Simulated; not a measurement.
# Li_V in LiMgVO4 (Cmcm), charge −2, part 2 of 2

Aim: the structure, spin and electronic states of Li_V in LiMgVO4 (Cmcm) with charge −2. The model is a cell of 56 host atoms with 1 V taken out and 1 Li put in.

Plane-wave PAW DFT, PBEsol and r2SCAN; relaxation and single points of a defect supercell at fixed charge in a uniform background.

So far: Set-up; Relaxation, PBEsol.

### Step 2. Relaxation, PBEsol (continued)

Level of this step: plane-wave PAW DFT, PBEsol; relaxation of all atoms of a defect supercell at fixed charge in a uniform background.

Step by step:

```csv
step,energy less that of the first step (eV),largest force component (eV/Å)
1,0.0000,3.1218
2,-1.9096,1.4229
3,-2.6355,0.6436
4,-2.8744,0.2535
5,-2.9744,0.2583
6,-3.0869,0.2490
7,-3.1793,0.1304
8,-3.2155,0.1541
9,-3.2176,0.1791
10,-3.2313,0.0285
11,-3.2313,0.0273
12,-3.2317,0.0457
13,-3.2321,0.0082
14,-3.2321,0.0082
```

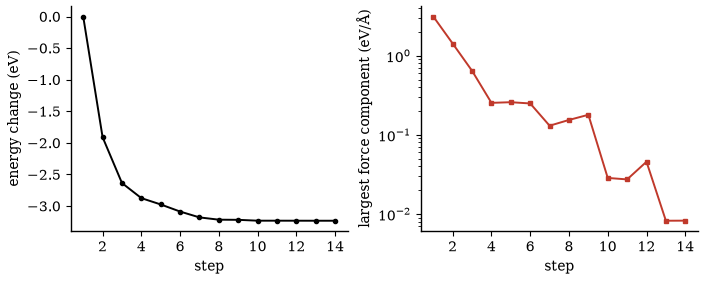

Energy and largest force along the relaxation.

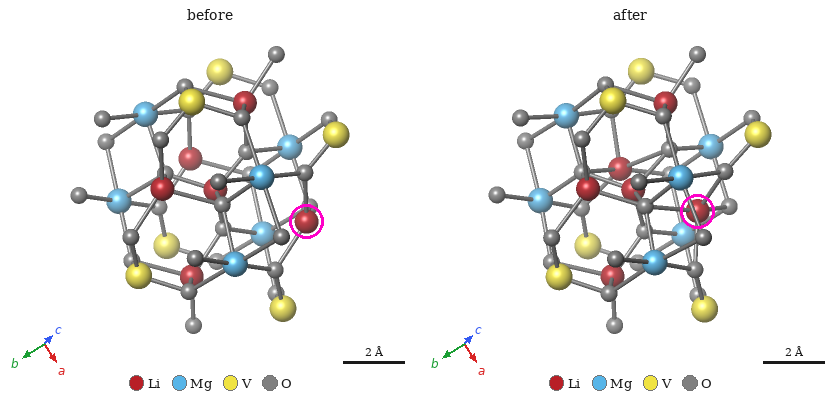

Before and after: the atoms that start within 5 Å of the centre. Li5, which moves most, is ringed if it is among them.

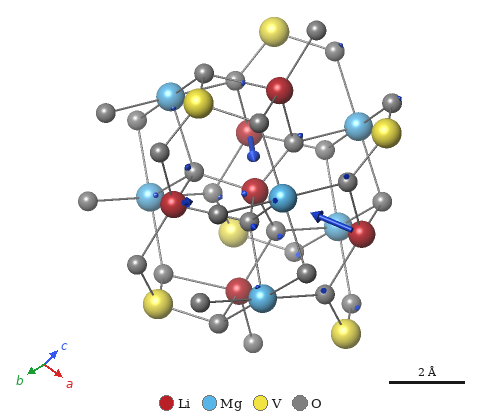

Displacements in the relaxation from the typed sites near the centre, exaggerated, the mean shift taken out; the longest in the cell stands for 1.07 Å.

The atoms that moved most (Å, from the sites as typed, ahead of the random displacement, the mean shift of all atoms taken out):

```
atom      dx      dy      dz  length
 Li5   0.938  -0.508   0.001   1.067
 Li8  -0.939  -0.505  -0.003   1.066
 Li7  -0.001   0.273  -0.002   0.273
 O31  -0.139  -0.017   0.001   0.140
 O52   0.138  -0.018   0.000   0.139
Li23  -0.001  -0.127   0.004   0.127
 O39  -0.002   0.075   0.087   0.115
 O44   0.003   0.075  -0.080   0.110
```

The largest force component ends at 0.0082 eV/Å, within the tolerance of 0.02 eV/Å. The energy fell by 3.23 eV, counted from the randomly displaced start.

Neighbours of Li23 at the end:

| atom | distance (Å) |
| --- | --- |
| O31 | 1.797 |
| O52 | 1.798 |
| O39 | 1.869 |
| O44 | 1.869 |
| Li7 | 2.238 |
| Li5 | 2.258 |
| Li8 | 2.261 |
| Li3 | 3.098 |
| Li2 | 3.100 |

### Step 3. Single point on the relaxed structure

Defect states can disperse in a cell of this size, so the energy is taken again at a 2×2×2 shifted mesh, on the relaxed structure. This run also reports how far each state near the gap is spread, and the spin density at the nuclei.

The sampling is now a 2×2×2 shifted mesh.

qm2_M2.point/input.yaml

```yaml
crystal:
  checkpoint: "../qm2_M2.relax.run"
  host: checkpoint
total_charge: -2
basis:
  ecutwfc: 420
  xc_grid: 2
hamiltonian:
  xc: pbesol
kpoints:
  mp_grid: { grid: [2, 2, 2], shift: [0.5, 0.5, 0.5] }
magnetization:
  spin_polarized: true
  initial_magnetization: 2
  spin_locking: { lock_magnetization: hard }
scf:
  occupations: { method: fermi_dirac, width: 0.01 }
  max_iter: 60
output:
  forces: true
  eigenvalues: true
  charged_corrections:
    epsilon: [3.63, 3.69, 3.6]
    static_epsilon: [12.15, 8.58, 7.38]
    defect_position: [0.697656, 0.552344, 0.447656]
  eigenstates: { localisation: true }
  populations: true
  efg: {}
checkpoint:
  read: "../qm2_M2.relax.run"
  write: "../qm2_M2.point.run"
  compress: false
  write_wavefunctions: false
  write_every: 100000
```

Command:

```bash
$ dft run input.yaml --threads 4 --pin off --max-ram 7536MiB --backend cpu --events-out ev --progress --plain --runs-dir out
```

Numbers of over 12 decimals in the logs are rounded to 6 here.

The log of the run:

```text
[...]
crystal.checkpoint: the structure is that of <dir>, a `relax` run, at its step 14: its result, under pbesol at a charge of -2 e; 56 atoms read, 0 with a starting moment; crystal.structure_sha256 for this input is
[...]
Crystal: 56 atoms, lattice volume = 599.453 Å³
Basis set: ecut = 420 eV, 11639 PW (Γ), exchange–correlation on 144×120×144 points (8 copies of the dense FFT grid, shifted against one another)
Bands: 253, of which v1, the nominal top of the filled ones, is band 196 counted from 1 (195 counted from 0)
Symmetry: 1 space group operations
[...]
k-points: 4 of 8 (time reversal used)
[...]
Starting moments: Σ|m| = 2 μB on 56 of 56 sites; this step starts from the density that it was given
[...]
SCF iter   9: F=-55306.491277 eV  HF=-55306.491277 eV  |F-HF|=1.22e-8  |Δ(HF+E_count)|=   2.07e-8  Δρ=1.63e-6 (↑1.21e-6 ↓1.63e-6)  dr2=3.30e-8  dr2_m=3.35e-9  M=2.000 μB ∫|m|=2.160 μB  ethr=2.55e-11  ⟨swp⟩=3.2  Hψ=5285  notcnv=0
SCF 1 converged in 9 iterations: F = -55306.491277 eV  dr2 = 3.30e-8
[...]
SCF converged after 9 iterations
Stability checked in part: among states of this total moment the steps that led to this state did not find it unstable. No probe was made; neither looks for a lower state of another moment (fixed_total_moment; see scf.lower_state_search)
Magnetization: 2.0000 μB (197.0000 up, 195.0000 down)
Absolute magnetization: 2.1641 μB (∫|ρ↑−ρ↓|, with the PAW one-centre terms)
[...]
Per-site moments (μB) at R_I (Å): [(0.000123991, 0.784327), (-0.00146377, 0.767447), (-0.00146828, 0.767124), [... 53 left out ...]
Free energy (F): -55306.491277 eV
[...]
Internal energy: -55306.491275 eV  (E = F + TS)
E sigma→0 (E₀):  -55306.491276 eV
Entropy (-TS):   -0.000003 eV (-0.000 meV/atom)
Fermi energy:    5.792704 (↑ 6.814987, ↓ 5.792704) eV
[...]
--- Forces (eV/Å), atoms counted from 1 ---
  atom   1  Li     0.00262164     0.00181317    -0.00265910
  atom   2  Li     0.00597673    -0.00262600     0.00101110
  atom   3  Li    -0.00102632    -0.00245340    -0.00223638
  [... 1 atom left out ...]
  atom   5  Li    -0.00201092     0.01722603    -0.00521652
  [... 1 atom left out ...]
  atom   7  Li     0.00147628     0.00031494     0.00214109
  atom   8  Li     0.00424606     0.00813320     0.00397194
  [... 14 atoms left out ...]
  atom  23  Li     0.00862553     0.00830925    -0.00078529
  [... 7 atoms left out ...]
  atom  31  O     -0.01055818    -0.02111546    -0.00425343
  [... 7 atoms left out ...]
  atom  39  O      0.00314768     0.00524014    -0.01036976
  [... 4 atoms left out ...]
  atom  44  O     -0.00084713     0.00074492     0.00563089
  [... 7 atoms left out ...]
  atom  52  O      0.01356000    -0.01701673     0.00179988
  [... 4 atoms left out ...]
  max |Σ_I F_I| component: 3.11e-5 eV/Å
--- PAW observables at the nuclei: V_zz in 10²¹ V/m², potentials from the cell's mean, atoms counted from 1 ---
  [... 2 lines on atoms farther from the defect left out ...]
  atom   2  Li V_zz =    -0.260543   η = 0.3091   by run symmetry: allowed
            electrostatic potential = -168.916836 V   contact ρ = 93.086284 e/Å³   contact ρ_s (e/Å³): all electrons -0.020634, valence -0.020538
  atom   3  Li V_zz =    -0.259089   η = 0.3150   by run symmetry: allowed
[...]
atom   5  Li V_zz =    +0.149800   η = 0.2632   by run symmetry: allowed
[...]
atom   7  Li V_zz =    -0.126600   η = 0.4967   by run symmetry: allowed
[...]
atom   8  Li V_zz =    +0.149042   η = 0.2537   by run symmetry: allowed
[...]
atom  23  Li V_zz =    +0.049237   η = 0.3890   by run symmetry: allowed
[...]
atom  31  O  V_zz =    +2.745229   η = 0.6652   by run symmetry: allowed
[...]
atom  39  O  V_zz =   +20.744329   η = 0.0613   by run symmetry: allowed
[...]
atom  44  O  V_zz =   +20.662190   η = 0.0593   by run symmetry: allowed
[...]
atom  52  O  V_zz =    +2.821668   η = 0.6451   by run symmetry: allowed
[...]
F Makov-Payne    = n/a  (the rows are of the electrons' constant alone; dft place-levels tells what screens the charge)
[...]
--- Band table (eV; the first three rows and the last of 8) ---
[...]
[... further k-points left out ...]
--- Löwdin populations: 56 sites ---
  site symbol       q [e]    m [muB]
     0     Li      2.2985     0.0000
     1     Li      2.2934    -0.0037
     2     Li      2.2934    -0.0037
  [... 1 atom left out ...]
     4     Li      2.2946    -0.0052
  [... 1 atom left out ...]
     6     Li      2.2960    -0.0018
     7     Li      2.2948    -0.0053
  [... 14 atoms left out ...]
    22     Li      2.2899    -0.0082
  [... 7 atoms left out ...]
    30      O      7.2576     0.1769
  [... 7 atoms left out ...]
    38      O      6.8827     0.7459
  [... 4 atoms left out ...]
    43      O      6.8849     0.7426
  [... 7 atoms left out ...]
    51      O      7.2555     0.1800
  [... 4 atoms left out ...]
  spilling = 0.005966 (of n_electrons = 392.000000)
```

It took 83 s on 4 threads of Arm Neoverse V2, shared host; peak memory 3.4 GiB.

The column dr2 measures how far the density is from self-consistency, as an energy; F and HF (Harris–Foulkes) agree once it is small.

Under PBEsol at a 2×2×2 shifted mesh the largest force component on this structure is 0.03 eV/Å.

From eigenstates.tsv, first k-point; energies on the run's zero. The participation number counts the atoms that a state is spread over, of 56; bands count from 0.

```
spin  band  energy (eV)  occupation  participation  largest share on  share
down   189        5.095        1.00            8.0               O31   0.24
down   190        5.146        1.00            5.3               O31   0.38
down   191        5.175        1.00            5.7               O52   0.35
down   192        5.394        1.00            6.4               O39   0.22
down   193        5.422        1.00            4.5               O31   0.33
down   194        5.671        1.00            4.0               O31   0.35
down   195        5.911        0.00            4.0               O44   0.37
down   196        5.994        0.00            5.1               O39   0.32
down   197        8.278        0.00            9.5               V20   0.19
down   198        8.424        0.00            8.7               V19   0.21
down   199        8.431        0.00           11.5               V20   0.18
  up   191        4.771        1.00            4.8               O44   0.33
  up   192        5.064        1.00            4.3               O31   0.35
  up   193        5.074        1.00            4.5               O52   0.35
  up   194        5.098        1.00            5.7               O52   0.28
  up   195        5.309        1.00            3.6               O31   0.42
  up   196        5.333        1.00            3.9               O52   0.40
  up   197        8.276        0.00            9.3               V20   0.20
  up   198        8.410        0.00           10.4               V20   0.21
  up   199        8.420        0.00            8.8               V19   0.20
  up   200        8.444        0.00            5.6               V17   0.32
  up   201        8.490        0.00            8.4               V17   0.26
```

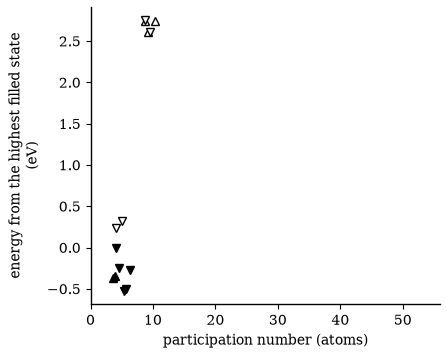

States next to the filling edge at the first k-point: energy against spread. Filled marks are occupied, open marks empty; triangles up and down are the spins.

Under PBEsol at the first k-point of a 2×2×2 shifted mesh, the highest filled state is spin down, spread over 4 of 56 atoms, and the lowest empty one, 0.24 eV above it, is spin down, spread over 4 of 56 atoms.

Löwdin populations of the atoms near the centre, and their excess over far atoms of the same element, which can also hold differences between inequivalent host sites (the log counts sites from 0):

```csv
atom,distance from the centre (Å),electrons,excess
Li23,0.13,2.290,-0.007
O44,1.79,6.885,0.042
O39,1.79,6.883,0.040
O31,1.87,7.258,0.414
O52,1.87,7.256,0.412
Li5,2.19,2.295,-0.002
Li8,2.19,2.295,-0.002
Li7,2.37,2.296,-0.001
```

The largest moments in the atoms' spheres: O39 0.58, O44 0.58, O52 0.14, O31 0.13, O53 0.03, O56 0.03 μB.

Isotropic hyperfine couplings from the contact spin densities (Fermi contact term with core polarisation, no dipolar part), the largest:

```csv
atom,isotope,distance from the centre (Å),contact spin density (e/Å³),A (MHz)
O39,17O,1.79,0.195,-8.7
O44,17O,1.79,0.193,-8.7
Li23,7Li,0.13,-0.0422,-5.4
Li8,7Li,2.19,-0.0219,-2.8
Li5,7Li,2.19,-0.0219,-2.8
O52,17O,1.87,0.0621,-2.8
O31,17O,1.87,0.0610,-2.7
Li3,7Li,3.09,-0.0207,-2.7
Li2,7Li,3.09,-0.0206,-2.7
Mg10,25Mg,3.43,-0.0959,1.9
```

### Step 4. Single point on the relaxed structure, r2SCAN

r2SCAN on the same structure is run to see how far the result rests on the functional, though not on the errors that semilocal functionals share; the sampling changes too, to one point at (¼, ¼, ¼), so differences hold both changes. This run also reports how far each state near the gap is spread, and the spin density at the nuclei.

The sampling is now one point at (¼, ¼, ¼).

qm2_M2.r2scan/input.yaml, as its differences from qm2_M2.point/input.yaml of step 3:

```diff
@@ -5,8 +5,8 @@
 basis:
-  ecutwfc: 420
+  ecutwfc: 500
   xc_grid: 2
 hamiltonian:
-  xc: pbesol
+  xc: r2scan
 kpoints:
-  mp_grid: { grid: [2, 2, 2], shift: [0.5, 0.5, 0.5] }
+  mp_grid: { grid: [1, 1, 1], shift: [0.25, 0.25, 0.25] }
 magnetization:
@@ -29,4 +29,3 @@
 checkpoint:
-  read: "../qm2_M2.relax.run"
-  write: "../qm2_M2.point.run"
+  write: "../qm2_M2.r2scan.run"
   compress: false
```

The log of the run:

```text
[...]
Warning: This run holds its total moment fixed (magnetization.spin_locking.lock_magnetization: hard) and mixes its density by anderson or broyden (scf.mixing.algorithm, typed or taken by auto). [...]
[...]
Crystal: 56 atoms, lattice volume = 599.453 Å³
Basis set: ecut = 500 eV, 15253 PW (Γ), exchange–correlation on 160×128×150 points (8 copies of the dense FFT grid, shifted against one another)
Bands: 253, of which v1, the nominal top of the filled ones, is band 196 counted from 1 (195 counted from 0)
Symmetry: 1 space group operations
[...]
k-points: 1
[...]
Starting moments: Σ|m| = 2 μB on 2 of 56 sites
[...]
atom  44  O  V_zz =   +24.015445   η = 0.0487   by run symmetry: allowed
[...]
atom  52  O  V_zz =    -1.677216   η = 0.9531   by run symmetry: allowed
[...]
--- Band table (eV) ---
[...]
--- Löwdin populations: 56 sites ---
  site symbol       q [e]    m [muB]
     0     Li      2.2797     0.0000
     1     Li      2.2748    -0.0044
     2     Li      2.2746    -0.0044
  [... 1 atom left out ...]
     4     Li      2.2769    -0.0062
  [... 1 atom left out ...]
     6     Li      2.2797    -0.0014
     7     Li      2.2767    -0.0062
  [... 14 atoms left out ...]
    22     Li      2.2743    -0.0096
  [... 7 atoms left out ...]
    30      O      7.3414     0.1040
  [... 7 atoms left out ...]
    38      O      6.8373     0.8532
  [... 4 atoms left out ...]
    43      O      6.8388     0.8512
  [... 7 atoms left out ...]
    51      O      7.3370     0.1117
  [... 4 atoms left out ...]
  spilling = 0.005592 (of n_electrons = 392.000000)
[key lines of the parts left out:]
SCF converged after 18 iterations
Magnetization: 2.0000 μB (197.0000 up, 195.0000 down)
Free energy (F): -55919.050420 eV
Fermi energy:    6.032184 (↑ 6.851379, ↓ 6.032184) eV
```

The job ended after 77 s (4 threads; peak memory 2.5 GiB).

Under r2SCAN at one point at (¼, ¼, ¼) the largest force component on this structure is 0.32 eV/Å, so it isn't at rest in these settings.

Under r2SCAN at one point at (¼, ¼, ¼), the highest filled state is spin down, spread over 3 of 56 atoms, and the lowest empty one, 0.73 eV above it, is spin down, spread over 4 of 56 atoms.

The largest moments in the atoms' spheres: O39 0.67, O44 0.67, O52 0.09, O31 0.08, O56 0.03, O27 0.03 μB.

Contact couplings A = (2/3) μ0 ge μB gN μN ρs / (2S h), for each element's most abundant magnetic isotope:

```csv
atom,isotope,distance from the centre (Å),contact spin density (e/Å³),A (MHz)
O39,17O,1.79,0.675,-30.3
O44,17O,1.79,0.671,-30.1
Li23,7Li,0.13,-0.0530,-6.8
O52,17O,1.87,0.117,-5.2
O31,17O,1.87,0.108,-4.9
```

### Step 5. Summary of results

| Property | Result |
| --- | --- |
| charge | −2 |
| total moment | 2.00 μB, locked in the input |
| energy over the lowest state of this charge, uncorrected | 0.90 eV |
| energy gained in the first finished relaxation of this state as set up | 3.23 eV, from the randomly displaced start |
| largest displacement from the ideal sites (PBEsol) | 1.07 Å |
| neighbours of Li23 (PBEsol) | O 1.80, O 1.80, O 1.87, O 1.87, Li 2.24, Li 2.26, Li 2.26 Å |
| move of Li23 off its site | 0.13 Å |
| highest filled state at the first k-point (PBEsol, 2×2×2 shifted mesh) | spin down, spread over 4 of 56 atoms |
| lowest empty state at the first k-point (PBEsol, 2×2×2 shifted mesh) | 0.24 eV above it, spin down, spread over 4 of 56 atoms |
| largest moment in an atom's sphere (PBEsol, 2×2×2 shifted mesh) | 0.58 μB on O39; 1 other comes within a tenth of that |
| largest contact hyperfine coupling (PBEsol, 2×2×2 shifted mesh) | -8.7 MHz (17O, O39) |
| highest filled state at the first k-point (r2SCAN, one point at (¼, ¼, ¼)) | spin down, spread over 3 of 56 atoms |
| lowest empty state at the first k-point (r2SCAN, one point at (¼, ¼, ¼)) | 0.73 eV above it, spin down, spread over 4 of 56 atoms |
| largest moment in an atom's sphere (r2SCAN, one point at (¼, ¼, ¼)) | 0.67 μB on O39; 1 other comes within a tenth of that |

In words: At charge −2 the cell relaxes by 3.23 eV from its start (a figure that depends in part on that start) in its first finished relaxation; after the last one (PBEsol) atoms stand up to 1.07 Å from the ideal sites; at the first k-point (PBEsol, 2×2×2 shifted mesh) the highest filled state is spread over 4 of 56 atoms and the lowest empty one lies 0.24 eV above it. Another run of this charge, with another spin or start, lies 0.90 eV lower under PBEsol at a 2×2×2 shifted mesh, so this is not the ground state. The energy fell by 3.232 eV from the randomly displaced start; against the sites as typed, Li5 ends farthest off, by 1.07 Å, once the mean shift is taken out. Limits (PBEsol results): the images are only 8.4 Å apart; PBEsol makes the gap too small and tends to spread out bound carriers.

[Logs are printed without paths, hosts, clocks, repeated set-up lines and the standing remarks that a program may print on its own settings, such as how far it seeks lower states.]

[Hosts, paths, dates, database ids (printed as entryN), source tags and the programs' standing remarks are cut or masked in the printed files.]

[A defect's name tells the site on which it was built; relaxed atoms can leave that site.]

[For some hosts the program warned that the k-mesh of the response run may be too coarse for force constants and the static dielectric constant; such warnings are not shown here.]
